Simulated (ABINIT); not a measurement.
# BN (scaled on purpose to 0.92 of the tabulated volume): shift of the fundamental gap against temperature, fitted and tested on a withheld row

System: BN (scaled on purpose to 0.92 of the tabulated volume), 1 B and 1 N in the cell, space group F-43m. Cell as run: a = 2.494, b = 2.494, c = 2.494 Å, angles 60.0, 60.0, 60.0°, 2 atoms.

Method: DFT LDA, scalar-relativistic, plane waves, PseudoDojo norm-conserving pseudopotentials (ABINIT 10.8.3). Settings shared by all rows: cutoff 42 Ha, 24×24×24 k-mesh, fixed occupations, 4×4×4 q-mesh, fine mesh 24×24×24, 14 bands, sternheimer 1, zcut 0.01 eV, froehlich correction on. The Fröhlich pole makes the plain sum converge as a + b/N at large N. The last two meshes, N = 16 and 24, extrapolate to a = -381 meV, against -391 meV with the analytic term on the densest mesh; coarser meshes do not yet follow the law. Without the analytic Fröhlich term at the zone centre the densest mesh gives -345 meV against -391 meV with it. The difference is the size of the analytic term on this mesh.

Non-adiabatic Allen-Heine-Cardona theory, fixed cell.

The table, with one value held back:

```csv
temperature (K),shift of the fundamental gap (meV)
0,-391
100,-391
200,-394
300,-401
400,-414
500,-432
600,-455
700,-481
800,?
```

Q: What shift of the fundamental gap should the row at temperature = 800 K hold? Fit a suitable law to the other rows.

**Law.** In a one-oscillator model the gap shift follows the Bose–Einstein number n = 1/(exp(Θ/T) − 1). A scan over Θ on the fitted rows gives the least misfit at Θ = 1150 K, and the rest is a straight line in n. In symbols, ΔE = c0 + c1 n, with shift of the fundamental gap in meV.

**Fit.** Least squares on 8 rows: the means are 0.0761023 for n and -419.875 for the value; the sums about the means are Sxx = 0.057413 and Sxy = -21.2159. So c1 = Sxy/Sxx = -369.53 and c0 = -419.875 − c1 × 0.0761023 = -391.75.

```csv
temperature (K),n,computed,fit,computed − fit
0,0,-391,-391.8,0.8
100,1.013e-5,-391,-391.8,0.8
200,0.0031929,-394,-392.9,-1.1
300,0.022116,-401,-399.9,-1.1
400,0.059789,-414,-413.8,-0.2
500,0.11143,-432,-432.9,0.9
600,0.17247,-455,-455.5,0.5
700,0.23981,-481,-480.4,-0.6
```

An adiabatic single oscillator would have c0 = c1/2 = -185 meV; the fit has c0 = -392 meV. The two need not agree: several modes take part, and in a polar crystal a non-adiabatic part adds to the shift at all temperatures.

**Prediction.** At temperature = 800 K, n = 0.31151, so the law predicts -506.9 meV. The computed value is -510 meV, 3.1 below the prediction (0.6 % of it). The row lies beyond the fitted rows, so this is an extrapolation. The miss is 4 times the rms residual of the fit, 0.8.

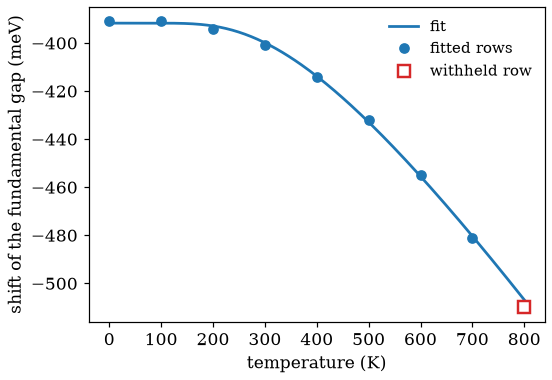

The rows, the fitted law and the withheld row.

Measured cost of this study's runs, whether or not they are used above (ABINIT, LDA, BN, 2 atoms, cutoff 42 Ha, q-mesh 4×4×4), all on 5 MPI ranks of Intel Xeon at 2.80GHz (Skylake/Cascade Lake), shared host:

| run | k-mesh | dense mesh | wall time |
| --- | --- | --- | --- |
| phonons and first-order potentials by linear response | 8×8×8 | – | 7.6 min |
| electron-phonon self-energy | 24×24×24 | 24×24×24 | 43 s |

Each time is that of one step. Some steps read the files of earlier runs, which need not all be listed here.

[Launcher and loader lines and one remark on files are left out of these logs.]

[Logs are printed without paths, hosts, clocks, repeated set-up lines and the standing remarks that a program may print on its own settings, such as how far it seeks lower states.]

[Hosts, paths, dates, database ids (printed as entryN), source tags and the programs' standing remarks are cut or masked in the printed files.]
